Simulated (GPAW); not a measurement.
# Magnetic state of CrBr2 from several starts

Wanted: the moments of CrBr2 and the energy of each order that was tried.

Calculated with GPAW 26.7.0; PBE with U = 3.5 eV on Cr d; plane waves with GPAW's PAW setups, scalar-relativistic.

## 1. Set-up

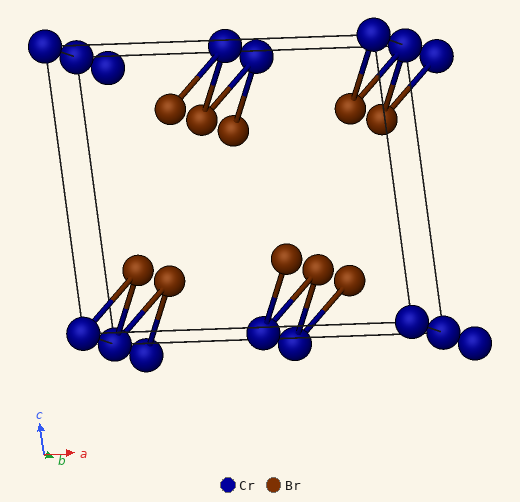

The starting structure, seen from a free direction (chromium blue, bromine brown). 1×2×1 cells are drawn. This picture shows the conventional cell, with its axes. Bonds to atoms that aren't drawn are left out. Some periodic images of atoms are drawn too.

The cell comes from a database of computed structures and need not be the stable phase.

## 2. Run 1 (ferro +)

Parallel moments need no larger cell; this start tests for a ferromagnetic state only. A Hubbard term is added for the open shell, at a value in common use.

order1.py reads:

```python
import json
import numpy as np
from ase import Atoms
from ase.parallel import paropen, parprint
from gpaw import GPAW

atoms = Atoms(['Cr', 'Br', 'Br'],
    cell=[[3.744669, -1.831055, 0.0],
         [3.744669, 1.831055, 0.0],
         [-0.726847, 0.0, 6.465946]],
    scaled_positions=[[0.0, 0.0, 0.0],
         [0.645774, 0.645774, 0.233228],
         [0.354226, 0.354226, 0.766772]],
    pbc=True,
    magmoms=[3.0, 0.0, 0.0])
atoms.calc = GPAW(mode={'name': 'pw', 'ecut': 550},
    xc='PBE',
    kpts={'size': (8, 8, 4), 'gamma': True},
    occupations={'name': 'fermi-dirac', 'width': 0.05},
    convergence={'density': 1e-05, 'energy': 1e-05},
    maxiter=200,
    setups={'Cr': ':d,3.5'},
    symmetry={'tolerance': 1e-4},
    txt='order1.txt')
e = atoms.get_potential_energy(force_consistent=True)
res = {'free_energy': e, 'energy_sigma0': atoms.get_potential_energy(), 'fermi_energy': atoms.calc.get_fermi_level()}
res['moments'] = atoms.get_magnetic_moments().tolist()
res['total'] = atoms.get_magnetic_moment()
parprint('site moments (muB):', np.round(res['moments'], 3))
parprint(f"total moment: {res['total']:.3f} muB")
parprint(f'free energy: {e:.6f} eV')
atoms.calc.write('order1.gpw')
with paropen('results.json', 'w') as f:
    json.dump(res, f)
```

Launch:

```console
OMP_NUM_THREADS=1 mpirun -n 4 gpaw python order1.py > order1.log
```

The program printed:

```text
site moments (muB): [ 3.599 -0.026 -0.026]
total moment: 4.000 muB
free energy: -14.614924 eV

--- order1.txt ---
Input parameters:
  mode=PW(ecut=550),
  convergence={'density': 1e-05, 'energy': 1e-05},
  kpts=MonkhorstPack(size=(8, 8, 4), gamma=True),
  maxiter=200,
  occupations=Occupations(name='fermi-dirac', width=0.05),
  setups={'Cr': ':d,3.5'},
  symmetry=Symmetry(tolerance=0.0001),
  xc=XC(name='PBE')

Diagonalizing LCAO Hamiltonian
Converting LCAO to pw mode

            Br

                  Br

       Cr

Atoms  # Å, Bohr magnetons
|   | symbol |        x |         y |        z |    initial magnetic moments |
|---|--------|----------|-----------|----------|-----------------------------|
| 0 |     Cr | 0.000000 |  0.000000 | 0.000000 | ( 0.0000,  0.0000,  3.0000) |
| 1 |     Br | 4.666899 | -0.000000 | 1.508040 | ( 0.0000,  0.0000,  0.0000) |
| 2 |     Br | 2.095592 | -0.000000 | 4.957906 | ( 0.0000,  0.0000,  0.0000) |

Unit cell  # Å
| periodic |         x |         y |        z |  lengths |    angles |
|----------|-----------|-----------|----------|----------|-----------|
|      yes |  3.744669 | -1.831055 | 0.000000 | 4.168370 | 95.759511 |
|      yes |  3.744669 |  1.831055 | 0.000000 | 4.168370 | 95.759511 |
|      yes | -0.726847 |  0.000000 | 6.465946 | 6.506671 | 52.115090 |

Number of symmetries: 4

BZ-sampling:
  Number of BZ points: 256
  Number of IBZ points: 78

  Monkhorst-Pack size: [8, 8, 4]
  Monkhorst-Pack shift: [0.0625, 0.0625, 0.125]

K-points  # in reciprocal-cell coordinates
|     |                                coordinates |     weight |
|-----|--------------------------------------------|------------|
|   0 | (  0.00000000,   0.00000000,   0.00000000) | 0.00390625 |
|   1 | (  0.00000000,   0.00000000,   0.25000000) | 0.00781250 |
|   2 | (  0.00000000,   0.00000000,   0.50000000) | 0.00390625 |
|   3 | (  0.12500000,  -0.12500000,   0.00000000) | 0.00781250 |
|   4 | (  0.12500000,  -0.12500000,   0.25000000) | 0.01562500 |
|   5 | (  0.12500000,  -0.12500000,   0.50000000) | 0.00781250 |
|   6 | (  0.12500000,   0.00000000,  -0.25000000) | 0.01562500 |
|   7 | (  0.12500000,   0.00000000,   0.00000000) | 0.01562500 |
|   8 | (  0.12500000,   0.00000000,   0.25000000) | 0.01562500 |
|   9 | (  0.12500000,   0.00000000,   0.50000000) | 0.01562500 |
| ... |                                            |            |
|  77 | (  0.50000000,   0.50000000,   0.50000000) | 0.00390625 |

Plane wave coefficients: 2618
Cutoff: 550.0 eV

Spin-components: 2 (collinear spins)
Bands:           17
Projectors:      16
Spin-degeneracy: 1
Datatype:        complex128

Parallelization:
  kpt:    4
  domain: 1
  band:   1

Density:
  Valence electrons: 20.0
  Components: 2
  Grid points: [24 24 36]
  Charge: 0.0  # |e|

Potential:
  Grid points: [24 24 36]

species:
  Cr:
    name:    Chromium
    Z:       24.0
    valence: 6
    core:    18
    charge:  0.0  # [|e|]
    Hubbard: {U: 3.5,  # eV
              l: 2,
              scale: True}
    compensation charges:
      type: gauss
      rc: 0.35  # [Å]
      lmax: 2
    cutoffs:
      filter: 2.14  # [Å]
      core: 3.04  # [Å]
    projectors
    | kind |    occ | energy [eV] | rcut [Å] |
    |------|--------|-------------|----------|
    |   4s |  1.000 |      -4.007 |    1.164 |
    |   4p |  0.000 |      -0.989 |    1.217 |
    |   3d |  5.000 |      -2.913 |    1.111 |
    |    s |        |      23.205 |    1.164 |
    |    p |        |      26.223 |    1.217 |
    |    d |        |      24.299 |    1.111 |

    Using partial waves for Cr as LCAO basis

  Br:
    name:    Bromine
    Z:       35.0
    valence: 7
    core:    28
    charge:  0.0  # [|e|]
    compensation charges:
      type: gauss
      rc: 0.35  # [Å]
      lmax: 2
    cutoffs:
      filter: 1.98  # [Å]
      core: 2.38  # [Å]
    projectors
    | kind |    occ | energy [eV] | rcut [Å] |
    |------|--------|-------------|----------|
    |   4s |  2.000 |     -20.121 |    1.111 |
    |   4p |  5.000 |      -7.861 |    1.111 |
    |    s |        |       7.091 |    1.111 |
    |    p |        |      19.351 |    1.111 |
    |    d |        |       0.000 |    1.111 |

    Using partial waves for Br as LCAO basis

Reference energy: -170386.872908  # eV

eigensolver:
  PPCG
  Converge bands: occupied
  niter=2

density mixing:
  MSR1-Mixer
  Pratt-step length: 0.05
  Maximum mixing coefficient: 0.75
  Old densities: 10
  SVD Regularization: 0.005
  Good broyden scale: 1.0
  Trust region scale: 1.0
  Backstep threshold: 4.0
  History deletion threshold: 6.0
  Fourier metric: weight=20.0, sigma=0.015

occupation numbers:
  Fermi-Dirac:
    width: 0.0500  # eV

poisson solver:
  ecut: 4400.0  # eV

xc functional:
  name: PBE with 2 nearest neighbor stencil

convergence criteria:
- Maximum integral of absolute [dens]ity change: 1e-05 electrons / valence electron
- Maximum [total energy] change in last 3 cyles: 1e-05 eV / valence electron
- Maximum integral of absolute [eigenst]ate change: 4e-08 eV^2 / valence electron
maximum number of iterations: 200

SCF iterations
|iter     |      energy | eigst |  dens |  magmom |
|---------|-------------|-------|-------|---------|
|iter:   1|       0s |  -13.250664 | +0.04 |       |  +2.9824|
|iter:   2|       1s |  -13.026134 | -1.89 | -0.67 |  +3.0333|
|iter:   3|       2s |  -14.025066 | -1.93 | -0.72 |  +3.4994|
|iter:   4|       3s |  -14.583635 | -2.06 | -1.05 |  +3.9347|
|iter:   5|       4s |  -14.610145 | -3.04 | -1.79 |  +3.9984|
|iter:   6|       5s |  -14.613557 | -3.80 | -2.15 |  +3.9993|
|iter:   7|       6s |  -14.614840 | -3.88 | -2.39 |  +3.9998|
|iter:   8|       7s |  -14.614911 | -4.79 | -2.90 |  +4.0001|
|iter:   9|       8s |  -14.614921c| -5.46 | -3.31 |  +4.0003|
|iter:  10|       9s |  -14.614923c| -6.50 | -3.83 |  +4.0000|
|iter:  11|      10s |  -14.614923c| -7.10 | -4.29 |  +4.0000|
|iter:  12|      11s |  -14.614923c| -7.51c| -4.71 |  +4.0000|
|iter:  13|      12s |  -14.614924c| -7.72c| -4.73 |  +4.0000|
|iter:  14|      12s |  -14.614924c| -7.91c| -5.00c|  +4.0000|

Converged in 14 steps
Energy contributions relative to reference atoms: (reference = -170386.872908)

Energy contributions:
  Kinetic:          24.252206
  Coulomb:         -24.613080
  Zero:             -0.018883
  External:          0.000000
  Xc:              -14.235166
  Entropy:          -0.000000
  Spinorbit:         0.000000
  ----------------------------
  Free energy:     -14.614924
  Extrapolated:    -14.614924

dipole moment: (-15.970588, 0.000000, -15.270255)  # |e|*Ang

Total magnetic moment: (0.000000, 0.000000, 4.000007)

Local magnetic moments
|        x |        y |         z |
|----------|----------|-----------|
| 0.000000 | 0.000000 |  3.598530 |  # Cr   0
| 0.000000 | 0.000000 | -0.026080 |  # Br   1
| 0.000000 | 0.000000 | -0.026080 |  # Br   2

Fermi level: 2.538
Eigenvalues  # (at kpt = [0.000, 0.000, 0.000])
| band index |      eig [eV] | occ [0-1] |      eig [eV] | occ [0-1] |
|------------|---------------|-----------|---------------|-----------|
|          0 |       -12.953 |     1.000 |       -12.936 |     1.000 |
|        ... |               |           |               |           |
|          2 |        -2.935 |     1.000 |        -2.260 |     1.000 |
|          3 |        -1.650 |     1.000 |        -0.260 |     1.000 |
|          4 |        -0.847 |     1.000 |        -0.241 |     1.000 |
|          5 |        -0.738 |     1.000 |         0.486 |     1.000 |
|          6 |        -0.366 |     1.000 |         0.496 |     1.000 |
|          7 |        -0.060 |     1.000 |         0.582 |     1.000 |
|          8 |         0.495 |     1.000 |         5.320 |     0.000 |
|          9 |         0.502 |     1.000 |         5.954 |     0.000 |
|         10 |         0.592 |     1.000 |         6.710 |     0.000 |
|         11 |         1.410 |     1.000 |         7.043 |     0.000 |
|         12 |         4.638 |     0.000 |         7.173 |     0.000 |
|         13 |         5.327 |     0.000 |         7.231 |     0.000 |
|         14 |         6.650 |     0.000 |         7.654 |     0.000 |
|         15 |         9.293 |     0.000 |         9.924 |     0.000 |
|         16 |        11.431 |     0.000 |        12.301 |     0.000 |

Gap: 2.718 eV
Transition (v -> c):
  (s=0, k=2, n=11, [0.00, 0.00, 0.50]) -> (s=0, k=5, n=12, [0.12, -0.12, 0.50])
Direct/indirect transitions are different
Direct gap: 2.905 eV
Transition at: (s=0, k=5, n=11, [0.12, -0.12, 0.50])
```

Wall time 16 s (4 MPI ranks of AMD EPYC 9R45, shared host); peak memory 0.96 GiB.

Spin moment in the augmentation sphere by atom:

| atom | spin moment in the augmentation sphere (μB) |
| --- | --- |
| Cr1 | 3.60 |
| Br2 | -0.03 |
| Br3 | -0.03 |

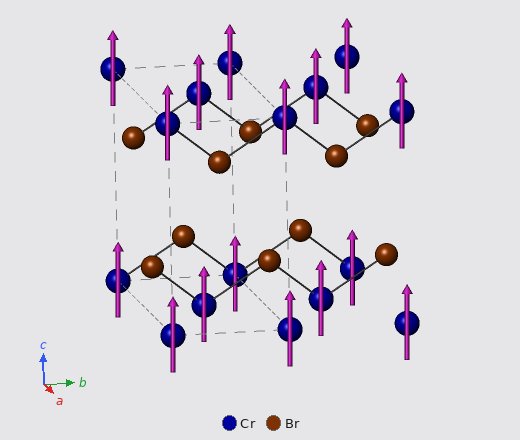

Spin moment in the augmentation sphere as arrows, the longest 3.60 μB. Up and down stand for the sign. Arrows give size and sign along the axis of quantisation, drawn up and down the page. Bonds to atoms that aren't drawn are left out. 1×2×1 conventional cells are drawn. Some periodic images of atoms are drawn too.

Read from the output:

* magnetization: 4.000 μB
* final state: ferromagnetic

After 14 cycles the largest moment stands at 3.60 μB.

## 3. Order 2, typed as antiferro q=(0,1/2,0) +-

Reversing part of the moments tests the sign of the couplings between them.

This order needs a doubled cell of 6 atoms. Its mesh is chosen so that both cells sample the same points.

order2.py reads:

```python
import json
import numpy as np
from ase import Atoms
from ase.parallel import paropen, parprint
from gpaw import GPAW

atoms = Atoms(['Cr', 'Cr', 'Br', 'Br', 'Br', 'Br'],
    cell=[[3.744669, -1.831055, 0.0],
         [7.489338, 3.66211, 0.0],
         [-0.726847, 0.0, 6.465946]],
    scaled_positions=[[0.0, 0.0, 0.0],
         [0.0, 0.5, 0.0],
         [0.645774, 0.322887, 0.233228],
         [0.645774, 0.822887, 0.233228],
         [0.354226, 0.177113, 0.766772],
         [0.354226, 0.677113, 0.766772]],
    pbc=True,
    magmoms=[3.0, -3.0, 0.0, 0.0, 0.0, 0.0])
atoms.calc = GPAW(mode={'name': 'pw', 'ecut': 550},
    xc='PBE',
    kpts={'size': (8, 4, 4), 'gamma': True},
    occupations={'name': 'fermi-dirac', 'width': 0.05},
    convergence={'density': 1e-05, 'energy': 1e-05},
    maxiter=200,
    setups={'Cr': ':d,3.5'},
    symmetry={'tolerance': 1e-4},
    txt='order2.txt')
e = atoms.get_potential_energy(force_consistent=True)
res = {'free_energy': e, 'energy_sigma0': atoms.get_potential_energy(), 'fermi_energy': atoms.calc.get_fermi_level()}
res['moments'] = atoms.get_magnetic_moments().tolist()
res['total'] = atoms.get_magnetic_moment()
parprint('site moments (muB):', np.round(res['moments'], 3))
parprint(f"total moment: {res['total']:.3f} muB")
parprint(f'free energy: {e:.6f} eV')
atoms.calc.write('order2.gpw')
with paropen('results.json', 'w') as f:
    json.dump(res, f)
```

Launch:

```console
OMP_NUM_THREADS=1 mpirun -n 4 gpaw python order2.py > order2.log
```

The program printed:

```text
site moments (muB): [ 3.588 -3.588 -0.01   0.01   0.01  -0.01 ]
total moment: -0.000 muB
free energy: -29.231610 eV

--- order2.txt ---
Input parameters:
  mode=PW(ecut=550),
  convergence={'density': 1e-05, 'energy': 1e-05},
  kpts=MonkhorstPack(size=(8, 4, 4), gamma=True),
  maxiter=200,
  occupations=Occupations(name='fermi-dirac', width=0.05),
  setups={'Cr': ':d,3.5'},
  symmetry=Symmetry(tolerance=0.0001),
  xc=XC(name='PBE')

Diagonalizing LCAO Hamiltonian
Converting LCAO to pw mode

                       Br
            Br

                             Br
                  Br
                  Cr
       Cr

Atoms  # Å, Bohr magnetons
|   | symbol |        x |         y |        z |    initial magnetic moments |
|---|--------|----------|-----------|----------|-----------------------------|
| 0 |     Cr | 0.000000 |  0.000000 | 0.000000 | ( 0.0000,  0.0000,  3.0000) |
| 1 |     Cr | 3.744669 |  1.831055 | 0.000000 | ( 0.0000,  0.0000, -3.0000) |
| 2 |     Br | 4.666899 | -0.000000 | 1.508040 | ( 0.0000,  0.0000,  0.0000) |
| 3 |     Br | 8.411568 |  1.831055 | 1.508040 | ( 0.0000,  0.0000,  0.0000) |
| 4 |     Br | 2.095592 | -0.000000 | 4.957906 | ( 0.0000,  0.0000,  0.0000) |
| 5 |     Br | 5.840261 |  1.831055 | 4.957906 | ( 0.0000,  0.0000,  0.0000) |

Unit cell  # Å
| periodic |         x |         y |        z |  lengths |    angles |
|----------|-----------|-----------|----------|----------|-----------|
|      yes |  3.744669 | -1.831055 | 0.000000 | 4.168370 | 95.759511 |
|      yes |  7.489338 |  3.662110 | 0.000000 | 8.336740 | 95.759511 |
|      yes | -0.726847 |  0.000000 | 6.465946 | 6.506671 | 52.115090 |

Number of symmetries: 2

BZ-sampling:
  Number of BZ points: 128
  Number of IBZ points: 68

  Monkhorst-Pack size: [8, 4, 4]
  Monkhorst-Pack shift: [0.0625, 0.125, 0.125]

Plane wave coefficients: 5220
Cutoff: 550.0 eV

Spin-components: 2 (collinear spins)
Bands:           28
Projectors:      32
Spin-degeneracy: 1
Datatype:        complex128

Parallelization:
  kpt:    4
  domain: 1
  band:   1

Density:
  Valence electrons: 40.0
  Components: 2
  Grid points: [24 48 36]
  Charge: 0.0  # |e|

Potential:
  Grid points: [24 48 36]

[... setups left out ...]
Reference energy: -340773.745816  # eV

eigensolver:
  PPCG
  Converge bands: occupied
  niter=2

density mixing:
  MSR1-Mixer
  Pratt-step length: 0.05
  Maximum mixing coefficient: 0.75
  Old densities: 10
  SVD Regularization: 0.005
  Good broyden scale: 1.0
  Trust region scale: 1.0
  Backstep threshold: 4.0
  History deletion threshold: 6.0
  Fourier metric: weight=20.0, sigma=0.015

occupation numbers:
  Fermi-Dirac:
    width: 0.0500  # eV

poisson solver:
  ecut: 4400.0  # eV

xc functional:
  name: PBE with 2 nearest neighbor stencil

convergence criteria:
- Maximum integral of absolute [dens]ity change: 1e-05 electrons / valence electron
- Maximum [total energy] change in last 3 cyles: 1e-05 eV / valence electron
- Maximum integral of absolute [eigenst]ate change: 4e-08 eV^2 / valence electron
maximum number of iterations: 200

SCF iterations
|iter     |      energy | eigst |  dens |  magmom |
|---------|-------------|-------|-------|---------|
|iter:   1|       0s |  -26.576065 | +0.06 |       |  +0.0000|
|iter:   2|       3s |  -26.107003 | -1.78 | -0.68 |  -0.0000|
|iter:   3|       6s |  -28.066913 | -1.86 | -0.74 |  +0.0000|
|iter:   4|       9s |  -29.174866 | -1.90 | -1.07 |  +0.0000|
|iter:   5|      12s |  -29.221100 | -2.90 | -1.83 |  -0.0000|
|iter:   6|      15s |  -29.228845 | -3.65 | -2.19 |  +0.0000|
|iter:   7|      18s |  -29.231461 | -3.86 | -2.45 |  +0.0000|
|iter:   8|      21s |  -29.231593 | -4.35 | -2.91 |  +0.0000|
|iter:   9|      24s |  -29.231604c| -5.60 | -3.57 |  +0.0000|
|iter:  10|      27s |  -29.231607c| -6.18 | -4.00 |  -0.0000|
|iter:  11|      30s |  -29.231608c| -6.74 | -4.24 |  +0.0000|
|iter:  12|      33s |  -29.231609c| -7.09 | -4.52 |  -0.0000|
|iter:  13|      36s |  -29.231610c| -7.42c| -4.52 |  +0.0000|
|iter:  14|      37s |  -29.231610c| -7.50c| -4.81 |  -0.0000|
|iter:  15|      39s |  -29.231610c| -7.94c| -5.25c|  -0.0000|

Converged in 15 steps
Energy contributions relative to reference atoms: (reference = -340773.745816)

Energy contributions:
  Kinetic:          48.122510
  Coulomb:         -48.922477
  Zero:             -0.036671
  External:          0.000000
  Xc:              -28.394973
  Entropy:          -0.000000
  Spinorbit:         0.000000
  ----------------------------
  Free energy:     -29.231610
  Extrapolated:    -29.231610

dipole moment: (-31.942300, 0.000014, -30.541612)  # |e|*Ang

Total magnetic moment: (0.000000, 0.000000, -0.000000)

Local magnetic moments
|        x |        y |         z |
|----------|----------|-----------|
| 0.000000 | 0.000000 |  3.588094 |  # Cr   0
| 0.000000 | 0.000000 | -3.588094 |  # Cr   1
| 0.000000 | 0.000000 | -0.009687 |  # Br   2
| 0.000000 | 0.000000 |  0.009687 |  # Br   3
| 0.000000 | 0.000000 |  0.009687 |  # Br   4
| 0.000000 | 0.000000 | -0.009687 |  # Br   5

Fermi level: 2.355
Eigenvalues  # (at kpt = [0.000, 0.000, 0.000])
| band index |      eig [eV] | occ [0-1] |      eig [eV] | occ [0-1] |
|------------|---------------|-----------|---------------|-----------|
|          0 |       -12.944 |     1.000 |       -12.944 |     1.000 |
|        ... |               |           |               |           |
|         12 |        -0.316 |     1.000 |        -0.316 |     1.000 |
|         13 |        -0.141 |     1.000 |        -0.141 |     1.000 |
|         14 |        -0.093 |     1.000 |        -0.093 |     1.000 |
|         15 |         0.454 |     1.000 |         0.454 |     1.000 |
|         16 |         0.495 |     1.000 |         0.495 |     1.000 |
|         17 |         0.497 |     1.000 |         0.497 |     1.000 |
|         18 |         0.586 |     1.000 |         0.586 |     1.000 |
|         19 |         1.176 |     1.000 |         1.176 |     1.000 |
|         20 |         4.663 |     0.000 |         4.663 |     0.000 |
|         21 |         5.278 |     0.000 |         5.278 |     0.000 |
|         22 |         6.236 |     0.000 |         6.236 |     0.000 |
|         23 |         6.536 |     0.000 |         6.536 |     0.000 |
|         24 |         6.805 |     0.000 |         6.805 |     0.000 |
|         25 |         6.870 |     0.000 |         6.870 |     0.000 |
|         26 |         7.188 |     0.000 |         7.188 |     0.000 |
|         27 |         7.392 |     0.000 |         7.392 |     0.000 |

Gap: 2.993 eV
Transition (v -> c):
  (s=1, k=7, n=19, [0.00, 0.50, 0.00]) -> (s=0, k=32, n=20, [0.25, 0.00, 0.25])
Direct/indirect transitions are different
Direct gap: 3.100 eV
Transition at: (s=1->0, k=9, n=19, [0.00, 0.50, 0.50])
```

It took 46 s on 4 MPI ranks; peak memory 1.4 GiB; 3 min of CPU time.

Spin moment in the augmentation sphere by atom:

| atom | spin moment in the augmentation sphere (μB) |
| --- | --- |
| Cr1 | 3.59 |
| Cr2 | -3.59 |
| Br3 | -0.01 |
| Br4 | 0.01 |
| Br5 | 0.01 |
| Br6 | -0.01 |

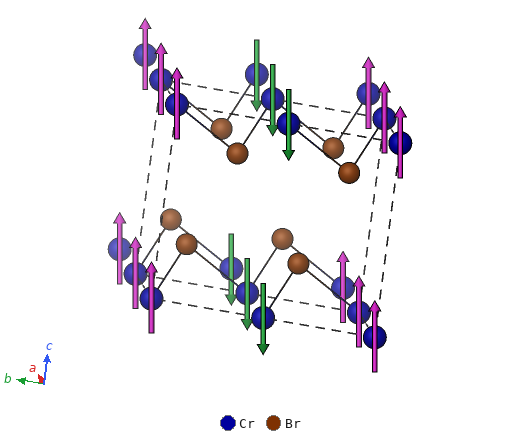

Spin moment in the augmentation sphere as arrows, the longest 3.59 μB. Up and down stand for the sign. Arrows give size and sign along the axis of quantisation, drawn up and down the page. The two directions have two colours. Bonds to atoms that aren't drawn are left out. 2×1×1 cells are drawn. Some periodic images of atoms are drawn too.

Read from the output:

```
magnetization : 0 μB
final state   : antiferromagnetic
```

It lies 0.881 meV a seeded atom under the first start, and its largest moment is 3.59 μB against 3.60 μB.

[end of part 1 of 2]

[Logs and program files are shortened in this print: banners, set-up blocks, solver, clock and traceback lines can be left out without a mark of their own.]

[Logs are printed without paths, hosts, clocks, repeated set-up lines and the standing remarks that a program may print on its own settings, such as how far it seeks lower states.]

[Hosts, paths, dates, database ids (printed as entryN), source tags and the programs' standing remarks are cut or masked in the printed files.]

[Where a cell is said to come from a database of computed structures, the database is the Materials Project.]
